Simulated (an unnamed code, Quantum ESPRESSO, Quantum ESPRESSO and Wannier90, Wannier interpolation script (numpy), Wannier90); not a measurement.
**Si2Mo: intrinsic spin Hall effect**

Wanted: a Wannier model of Si2Mo with spin–orbit coupling and its spin Hall conductivity.

Program: Quantum ESPRESSO and Wannier90. Level of theory: PBE, plane waves, spinors with spin–orbit coupling; Wannier interpolation. Results are calculated unless marked as measured.

The database entry behind the starting cell is an old determination (1927), so it need not match the best structure at ambient conditions.

**1. Set-up**

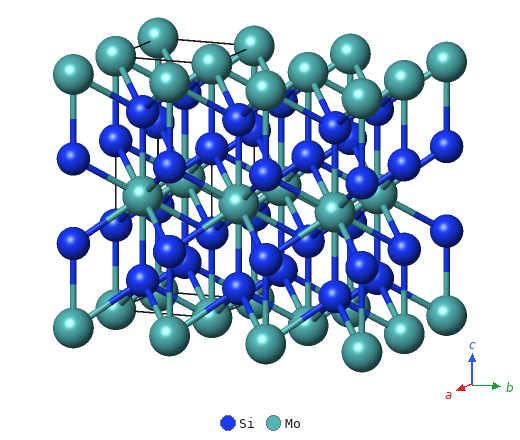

The cell as given, slightly off an axis (silicon blue, molybdenum teal). 2×3×1 cells are drawn. This picture shows the conventional cell, with its axes. Some periodic images of atoms are drawn too.

The cell is taken from the Crystallography Open Database. 

**2. Self-consistent run**

A spin Hall current needs spin–orbit coupling here, so the states are spinors from the start. The run fixes the density and the energy scale for the windows of the Wannier step.

Contents of scf.in:

```
&control
  calculation = 'scf', prefix = 'w', outdir = './tmp', pseudo_dir = './pseudo'
/
&system
  ibrav = 0, nat = 3, ntyp = 2
  ecutwfc = 68
  occupations = 'smearing', smearing = 'fd', degauss = 0.003675
  nbnd = 45
  noncolin = .true., lspinorb = .true.
/
&electrons
  conv_thr = 1e-09, mixing_beta = 0.4, mixing_mode = 'plain', electron_maxstep = 100
/
CELL_PARAMETERS angstrom
 -1.60000000 1.60000000 3.93050000
 1.60000000 -1.60000000 3.93050000
 1.60000000 1.60000000 -3.93050000
ATOMIC_SPECIES
 Si 1.0 Si.upf
 Mo 1.0 Mo.upf
ATOMIC_POSITIONS crystal
 Si 0.33300000 0.33300000 0.00000000
 Si 0.66700000 0.66700000 0.00000000
 Mo 0.00000000 0.00000000 0.00000000
K_POINTS automatic
 9 9 9 0 0 0
```

Started as:

```
> OMP_NUM_THREADS=1 mpirun -n 4 pw.x -nk 4 -in scf.in > scf.out
```

What it wrote:

```text
[excerpt: banner, timings and solver notes left out]
Program PWSCF v.7.5 starts
     bravais-lattice index     =            0
     lattice parameter (alat)  =       8.5705  a.u.
     unit-cell volume          =     271.6091 (a.u.)^3
     number of atoms/cell      =            3
     number of atomic types    =            2
     number of electrons       =        22.00
     number of Kohn-Sham states=           45
     kinetic-energy cutoff     =      68.0000  Ry
     charge density cutoff     =     272.0000  Ry
     scf convergence threshold =      1.0E-09
     mixing beta               =       0.4000
     number of iterations used =            8  plain     mixing
     Exchange-correlation= PBE
                           (   1   4   3   4   0   0   0)
     Non magnetic calculation with spin-orbit
     celldm(1)=   8.570451  celldm(2)=   0.000000  celldm(3)=   0.000000
     celldm(4)=   0.000000  celldm(5)=   0.000000  celldm(6)=   0.000000
     crystal axes: (cart. coord. in units of alat)
               a(1) = (  -0.352789   0.352789   0.866649 )
               a(2) = (   0.352789  -0.352789   0.866649 )
               a(3) = (   0.352789   0.352789  -0.866649 )
     reciprocal axes: (cart. coord. in units 2 pi/alat)
               b(1) = ( -0.000000  1.417277  0.576935 )
               b(2) = (  1.417277 -0.000000  0.576935 )
               b(3) = (  1.417277  1.417277  0.000000 )
     PseudoPot. # 1 for Si read from file:
     ./pseudo/Si.upf
     Pseudo is Norm-conserving + core correction, Zval =  4.0
     Generated using ONCVPSP code by D. R. Hamann
     PseudoPot. # 2 for Mo read from file:
     ./pseudo/Mo.upf
     Pseudo is Norm-conserving + core correction, Zval = 14.0
     Generated using ONCVPSP code by D. R. Hamann
     atomic species   valence    mass     pseudopotential
     Si                4.00     1.00000     Si( 1.00)
     Mo               14.00     1.00000     Mo( 1.00)
     16 Sym. Ops., with inversion, found
   Cartesian axes
     site n.     atom                  positions (alat units)
         1        Si     tau(   1) = (  -0.0000000  -0.0000000   0.5771879  )
         2        Si     tau(   2) = (   0.0000000   0.0000000   1.1561091  )
         3        Mo     tau(   3) = (   0.0000000   0.0000000   0.0000000  )
     number of k points=    75  Fermi-Dirac smearing, width (Ry)=  0.0037
                       cart. coord. in units 2pi/alat
        k(    1) = (   0.0000000   0.0000000   0.0000000), wk =   0.0013717
[... cut ...]
    28.7035  28.7035  28.7503  28.7503  30.1223
          k = 0.1575 1.1023-0.0000 (  2572 PWs)   bands (ev):
   -44.6063 -44.6063 -20.4599 -20.4599 -18.0201 -18.0201 -17.9556 -17.9556
     5.1112   5.1112   6.9970   6.9970  11.0303  11.0303  12.8872  12.8872
    14.4540  14.4540  14.5813  14.5813  15.5172  15.5172  16.1682  16.1682
    17.5928  17.5928  21.0952  21.0952  21.1158  21.1158  22.2544  22.2544
    23.0291  23.0291  24.3673  24.3673  25.0019  25.0019  26.3822  26.3822
    28.3541  28.3541  28.5167  28.5167  29.5836
          k =-0.0000-0.0000 0.5128 (  2552 PWs)   bands (ev):
   -44.6158 -44.6158 -20.4315 -20.4315 -17.9976 -17.9976 -17.9037 -17.9037
     4.3250   4.3250   6.2585   6.2585  12.6104  12.6104  13.8304  13.8304
    15.0813  15.0813  15.1603  15.1603  15.9536  15.9536  16.0451  16.0451
    16.6536  16.6536  20.1229  20.1229  21.7762  21.7762  21.8594  21.8594
    24.6300  24.6300  24.7718  24.7718  24.8427  24.8427  25.8916  25.8916
    26.2082  26.2082  26.2743  26.2743  27.7796
          k = 0.0000 1.2598 0.0000 (  2562 PWs)   bands (ev):
   -44.6137 -44.6137 -20.4380 -20.4380 -18.0015 -18.0015 -17.9172 -17.9172
     4.5832   4.5832   6.3008   6.3008  12.2572  12.2572  13.5030  13.5030
    15.1281  15.1281  15.2219  15.2219  15.5741  15.5741  15.7269  15.7269
    17.0689  17.0689  21.0712  21.0712  21.5703  21.5703  22.0370  22.0370
    23.5438  23.5438  24.4625  24.4625  24.7049  24.7049  25.7272  25.7272
    26.6680  26.6680  26.9789  26.9789  28.9279
     the Fermi energy is    16.0377 ev
!    total energy              =    -157.57950060 Ry
     estimated scf accuracy    <          7.2E-10 Ry
     smearing contrib. (-TS)   =      -0.00020944 Ry
     internal energy E=F+TS    =    -157.57929116 Ry
     The total energy is F=E-TS. E is the sum of the following terms:
     one-electron contribution =     -34.90844388 Ry
     hartree contribution      =      30.00708775 Ry
     xc contribution           =     -27.17737411 Ry
     ewald contribution        =    -125.50056092 Ry
     convergence has been achieved in   9 iterations
     XML data file, charge density, pseudopotentials, collected wavefunctions
     Called by init_run:
     Called by electrons:
     Called by c_bands:
     Called by *egterg:
     Called by h_psi:
                                        0.00s GPU  (     727 calls)
     General routines
     Parallel routines
=------------------------------------------------------------------------------=
   JOB DONE.
=------------------------------------------------------------------------------=
=------------------------------------------------------------------------------=
   JOB DONE.
=------------------------------------------------------------------------------=
```

The job ended after 2.1 min (4 MPI ranks of Intel Xeon at 2.70GHz, shared host; 8.2 min of CPU time).

Numbers from this step:

* Fermi energy: 16.04 eV

The run, held to time reversal, converged; its Fermi energy lies at 16.04 eV on this program's zero.

**3. States along a path**

A path that lies mostly off the mesh serves as the test of the interpolation.

Contents of bands.in:

```
&control
  calculation = 'bands', prefix = 'w', outdir = './tmp', pseudo_dir = './pseudo', verbosity = 'low'
/
&system
  ibrav = 0, nat = 3, ntyp = 2
  ecutwfc = 68
  occupations = 'smearing', smearing = 'fd', degauss = 0.003675
  nbnd = 45
  noncolin = .true., lspinorb = .true.
/
&electrons
  conv_thr = 1e-09, mixing_beta = 0.4, mixing_mode = 'plain', electron_maxstep = 100, diago_full_acc = .true.
/
CELL_PARAMETERS angstrom
 -1.60000000 1.60000000 3.93050000
 1.60000000 -1.60000000 3.93050000
 1.60000000 1.60000000 -3.93050000
ATOMIC_SPECIES
 Si 1.0 Si.upf
 Mo 1.0 Mo.upf
ATOMIC_POSITIONS crystal
 Si 0.33300000 0.33300000 0.00000000
 Si 0.66700000 0.66700000 0.00000000
 Mo 0.00000000 0.00000000 0.00000000
K_POINTS crystal_b
6
 0.00000000 0.00000000 0.00000000 10
 -0.00000000 0.00000000 0.50000000 10
 0.25000000 0.25000000 0.25000000 10
 -0.00000000 0.50000000 0.00000000 10
 0.00000000 0.00000000 0.00000000 10
 0.50000000 0.50000000 -0.50000000 10
```

Started as:

```
> OMP_NUM_THREADS=1 mpirun -n 4 pw.x -nk 4 -in bands.in > bands.out
```

What it wrote:

```text
[excerpt: banner, timings and solver notes left out]
[banner, memory and clock lines left out]
     bravais-lattice index     =            0
     lattice parameter (alat)  =       8.5705  a.u.
     unit-cell volume          =     271.6091 (a.u.)^3
     number of atoms/cell      =            3
     number of atomic types    =            2
     number of electrons       =        22.00
     number of Kohn-Sham states=           45
     kinetic-energy cutoff     =      68.0000  Ry
     charge density cutoff     =     272.0000  Ry
     Exchange-correlation= PBE
[...]
k = 0.0000 0.0000 0.5769 (  2548 PWs)   bands (ev):
   -44.6156 -44.6156 -20.4315 -20.4315 -17.9980 -17.9980 -17.9035 -17.9035
     4.4518   4.4518   6.0991   6.0991  12.5980  12.5980  13.8086  13.8086
    15.4777  15.4777  15.5214  15.5214  15.5524  15.5524  15.6177  15.6177
    16.6572  16.6572  20.7303  20.7303  21.2415  21.2415  22.0035  22.0035
    24.5247  24.5247  25.1850  25.1850  25.2486  25.2486  25.7170  25.7170
    25.7502  25.7502  25.8238  25.8238  27.7389
     XML data file, pseudopotentials, collected wavefunctions
                                        0.00s GPU  (     795 calls)
                                        0.00s GPU  (     795 calls)
```

Elapsed: 88 s, on 4 MPI ranks; 5.9 min of CPU time.

**4. States on the Wannier mesh**

This interface needs every point of a uniform mesh, without symmetry, and many empty states for the outer window.

Contents of nscf.in:

```
&control
  calculation = 'nscf', prefix = 'w', outdir = './tmp', pseudo_dir = './pseudo', verbosity = 'low'
/
&system
  ibrav = 0, nat = 3, ntyp = 2
  ecutwfc = 68
  occupations = 'smearing', smearing = 'fd', degauss = 0.003675
  nbnd = 78
  noncolin = .true., lspinorb = .true.
  nosym = .true., noinv = .true.
/
&electrons
  conv_thr = 1e-09, mixing_beta = 0.4, mixing_mode = 'plain', electron_maxstep = 100, diago_full_acc = .true.
/
CELL_PARAMETERS angstrom
 -1.60000000 1.60000000 3.93050000
 1.60000000 -1.60000000 3.93050000
 1.60000000 1.60000000 -3.93050000
ATOMIC_SPECIES
 Si 1.0 Si.upf
 Mo 1.0 Mo.upf
ATOMIC_POSITIONS crystal
 Si 0.33300000 0.33300000 0.00000000
 Si 0.66700000 0.66700000 0.00000000
 Mo 0.00000000 0.00000000 0.00000000
K_POINTS crystal
216
 0.0000000000 0.0000000000 0.0000000000 0.00462963
 0.0000000000 0.0000000000 0.1666666667 0.00462963
 0.0000000000 0.0000000000 0.3333333333 0.00462963
 ... (the rest of the uniform mesh)
```

Started as:

```
> OMP_NUM_THREADS=1 mpirun -n 4 pw.x -nk 4 -in nscf.in > nscf.out
```

What it wrote:

```text
[excerpt: banner, timings and solver notes left out]
[banner, memory and clock lines left out]
     bravais-lattice index     =            0
     lattice parameter (alat)  =       8.5705  a.u.
     unit-cell volume          =     271.6091 (a.u.)^3
     number of atoms/cell      =            3
     number of atomic types    =            2
     number of electrons       =        22.00
     number of Kohn-Sham states=           78
     kinetic-energy cutoff     =      68.0000  Ry
     charge density cutoff     =     272.0000  Ry
[...]
Dense  grid:    20575 G-vectors     FFT dimensions: (  45,  45,  45)
     The potential is recalculated from file :
     ./tmp/w.save/charge-density
     Starting wfcs are   36 randomized atomic wfcs +   42 random wfcs
     Band Structure Calculation
     End of band structure calculation
     Number of k-points >= 100: set verbosity='high' to print the bands.
     the Fermi energy is    16.0861 ev
     (compare with:    16.0377 eV, computed in scf)
     XML data file, pseudopotentials, collected wavefunctions
                                        0.00s GPU  (    2555 calls)
                                        0.00s GPU  (    2555 calls)
```

Run time: 10 min. Hardware: 4 MPI ranks.

**5. The interface to Wannier90**

Overlaps between neighbouring points give spreads and the position operator; the spin matrices serve the spin current.

Contents of pw2wan.in:

```
&inputpp
  outdir = './tmp', prefix = 'w', seedname = 'w'
  write_mmn = .true., write_amn = .true., write_spn = .true., spn_formatted = .true.
/
```

Started as:

```
> OMP_NUM_THREADS=1 mpirun -n 4 pw2wannier90.x -in pw2wan.in > pw2wannier90.out
```

What it wrote:

```text
[excerpt: banner, timings and solver notes left out]
[banner, memory and clock lines left out]
     Reading nscf_save data
     ./tmp/w.save/
     IMPORTANT: XC functional enforced from input :
     Exchange-correlation= PBE
                           (   1   4   3   4   0   0   0)
     Any further DFT definition will be discarded
     Please, verify this is what you really want
     Reading collected, re-writing distributed wavefunctions
      Spin CASE ( non-collinear )
  Wannier mode is: standalone
  -----------------
  *** Reading nnkp
  -----------------
[...]
-0.000000   -0.000000    0.577188  1  1  1    1.000000
[... cut ...]
  *** Compute  A projections
  Number of local k points =      216
  AMN calculated
  ---------------
  *** Compute  M
  ---------------
  Number of local k points =      216
  MMN calculated
  ------------------
  *** Compute  Spin
  ------------------
  Number of local k points =      216
  SPIN calculated
  *** Orbital terms are not computed
  *** SHC terms are not computed
  ----------------
  *** Write bands
  ----------------
  *** Plot info is not printed
  *** Parity info is not printed
  ------------
  *** Stop pp
  ------------
     Internal routines:
     Internal routines:
```

Run time: 2.1 min. Hardware: 4 MPI ranks.

**6. Wannier90**

Wannier90 first disentangles the subspace, then fixes the gauge.

Contents of w.win:

```
num_wann = 34
num_bands = 70
exclude_bands = 1-8
dis_win_max = 46.07
dis_froz_max = 19.04
dis_num_iter = 200
dis_conv_tol = 1e-7
dis_mix_ratio = 0.8
num_iter = 200
conv_tol = 1e-6
conv_window = 4
num_print_cycles = 50
guiding_centres = true
spinors = true
spn_formatted = true
write_u_matrices = true
begin projections
f=0.333000,0.333000,0.000000:s;p
f=0.667000,0.667000,0.000000:s;p
f=0.000000,0.000000,0.000000:s;p;d
end projections
begin unit_cell_cart
ang
 -1.60000000 1.60000000 3.93050000
 1.60000000 -1.60000000 3.93050000
 1.60000000 1.60000000 -3.93050000
end unit_cell_cart
begin atoms_frac
Si 0.33300000 0.33300000 0.00000000
Si 0.66700000 0.66700000 0.00000000
Mo 0.00000000 0.00000000 0.00000000
end atoms_frac
mp_grid = 6 6 6
begin kpoints
 0.0000000000 0.0000000000 0.0000000000
 0.0000000000 0.0000000000 0.1666666667
 0.0000000000 0.0000000000 0.3333333333
 ... (the rest of the uniform mesh)
end kpoints
```

Started as:

```
> OMP_NUM_THREADS=1 mpirun -n 4 wannier90.x w > wannier90.out
```

What it wrote:

```text
[excerpt: banners, tables of k-points and intermediate centres left out]
                                    SYSTEM
                                    ------
                              Lattice Vectors (Ang)
                    a_1    -1.600000   1.600000   3.930500
                    a_2     1.600000  -1.600000   3.930500
                    a_3     1.600000   1.600000  -3.930500
                   Unit Cell Volume:      40.24832  (Ang^3)
                        Reciprocal-Space Vectors (Ang^-1)
                    b_1     0.000000   1.963495   0.799286
                    b_2     1.963495   0.000000   0.799286
                    b_3     1.963495   1.963495  -0.000000
 *----------------------------------------------------------------------------*
 |   Site       Fractional Coordinate          Cartesian Coordinate (Ang)     |
 +----------------------------------------------------------------------------+
 | si   1   0.33300   0.33300  -0.00000   |    0.00000  -0.00000   2.61771    |
 | si   2   0.66700   0.66700  -0.00000   |   -0.00000   0.00000   5.24329    |
 | mo   1   0.00000   0.00000   0.00000   |    0.00000   0.00000   0.00000    |
 *----------------------------------------------------------------------------*
                                ------------
[... cut ...]
  WF centre and spread   16  (  0.148328,  0.547567,  5.574850 )     1.02445625
  WF centre and spread   17  ( -0.567918,  0.222259,  0.302220 )     1.49361855
  WF centre and spread   18  (  0.370471, -0.577172, -0.289781 )     1.50427224
  WF centre and spread   19  (  0.132420, -0.042918,  0.843173 )     1.44732869
  WF centre and spread   20  (  0.337776, -0.340396,  0.693751 )     1.47668398
  WF centre and spread   21  (  0.574566,  0.202893,  0.113279 )     1.48075703
  WF centre and spread   22  (  0.624067,  0.148836, -0.066106 )     1.48598247
  WF centre and spread   23  (  0.490477, -0.641481, -0.094889 )     1.51822927
  WF centre and spread   24  ( -0.536335,  0.627568, -0.135598 )     1.51771906
  WF centre and spread   25  (  0.347877,  0.160147, -0.701038 )     1.46012788
  WF centre and spread   26  (  0.012511,  0.077537, -0.806708 )     1.44856226
  WF centre and spread   27  ( -0.509766,  0.069344, -0.561500 )     1.49504617
  WF centre and spread   28  ( -0.422120, -0.028924,  0.516876 )     1.48627499
  WF centre and spread   29  (  0.000221, -0.066816, -0.040015 )     1.42079473
  WF centre and spread   30  (  0.087355,  0.263589,  0.388805 )     1.49837068
  WF centre and spread   31  (  0.007469,  0.708906,  0.036891 )     1.51746941
  WF centre and spread   32  ( -0.589852, -0.527183, -0.213103 )     1.52118159
  WF centre and spread   33  ( -0.478975, -0.609516,  0.104702 )     1.51337080
  WF centre and spread   34  (  0.116562,  0.357038, -0.095727 )     1.43108260
  Sum of centres and spreads ( -0.010192,  0.012195, 62.886776 )    42.62444195
         Spreads (Ang^2)       Omega I      =    33.690527240
        ================       Omega D      =     0.018245176
                               Omega OD     =     8.915669412
    Final Spread (Ang^2)       Omega Total  =    42.624441828
 Writing checkpoint file w.chk... done
 *---------------------------------------------------------------------------*
 |                               PLOTTING                                    |
 *---------------------------------------------------------------------------*
 *===========================================================================*
 *===========================================================================*
 All done: wannier90 exiting
```

Wannier90's subspace iteration was stopped at its cap, which is common practice; the check of the interpolation is the first test of the model.

This step gave:

```
gauge-invariant spread : 33.69 Å²
diagonal spread        : 0.01825 Å²
off-diagonal spread    : 8.916 Å²
total spread           : 42.62 Å²
```

(Continued in part 2 of 2.)

[Logs and program files are shortened in this print: banners, set-up blocks, solver, clock and traceback lines can be left out without a mark of their own.]

[Logs are printed without paths, hosts, clocks, repeated set-up lines and the standing remarks that a program may print on its own settings, such as how far it seeks lower states.]

[Hosts, paths, dates, database ids (printed as entryN), source tags and the programs' standing remarks are cut or masked in the printed files.]

[Where a cell is said to come from a database of computed structures, the database is the Materials Project.]

[Lattice constants of own cells that a recipe calls measured were typed without a cited source.]
